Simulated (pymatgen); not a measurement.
# V₂CuO₆: X-ray powder diffraction

V₂CuO₆ is triclinic, space group P1̄ (No. 2). The X-ray powder pattern was calculated from the crystal structure from 1° to 40° for Cu Kα radiation (1.5418 Å) (kinematic theory, neutral, spherical atoms, the atoms at rest). Lines under 1 % of the strongest are left out.

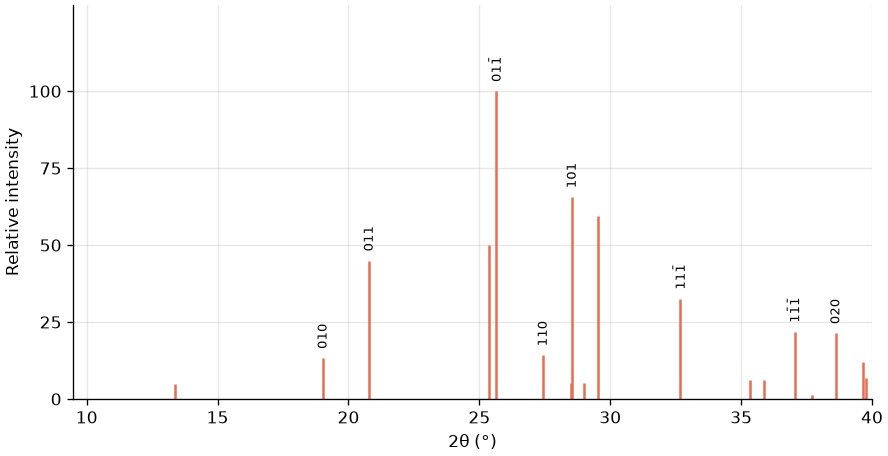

## Read from the plot

1. Which spacing of lattice planes gives the strongest line?
2. Where would the line at 28.55° stand with Co Kα radiation (1.79026 Å)?

## Answers

1. d = λ / (2 sin θ) = 1.5418 / (2 × sin 12.825°) = 3.473 Å; the planes are (011̄).
2. The spacing stays at 3.126 Å, so sin θ = 1.79026 / (2 × 3.126) = 0.2863 and 2θ = 33.3°.

Run time: 1.2 s on 1 thread of Arm Neoverse V2, shared host (pymatgen, X-ray powder pattern, V2CuO6).
